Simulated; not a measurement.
# Light absorbed by a sheet of MoSe₂

A sheet of MoSe₂, a = 3.319 Å in the plane. Its cell was built from a single layer of MoTe₂, with all Te replaced by Se. The response was computed with PBE, from independent transitions between the bands, on a mesh of 18 × 18 × 1 k-points, with Gaussian lines of 0.25 eV full width. The curve is for a free sheet in a vacuum, with light falling on it at a right angle.

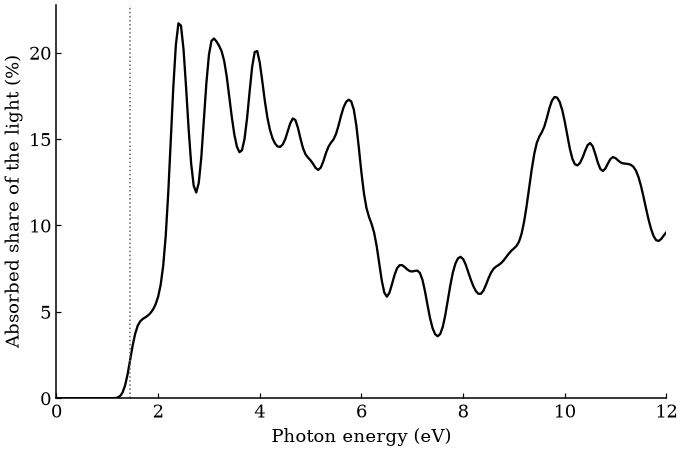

The dotted line marks the smallest vertical gap on the mesh, 1.45 eV. In the range drawn absorption is strongest at 2.4 eV, where the sheet takes up 21.7 % of the light. At 2 eV it absorbs 5.9 %.

The attraction between electron and hole, which binds excitons especially strongly in sheets, is left out. Local fields are left out too. PBE as a rule gives too small a gap, which the missing attraction, strong in sheets, offsets in part.

Cost of the run (SCF and optical response, PBE, MoSe2, 3 atoms, k-mesh 9×9×1, cutoff 420 eV, dense mesh 18×18×1): 17 s of wall time on 4 threads of AMD EPYC 9R45 (Zen 5), shared host.
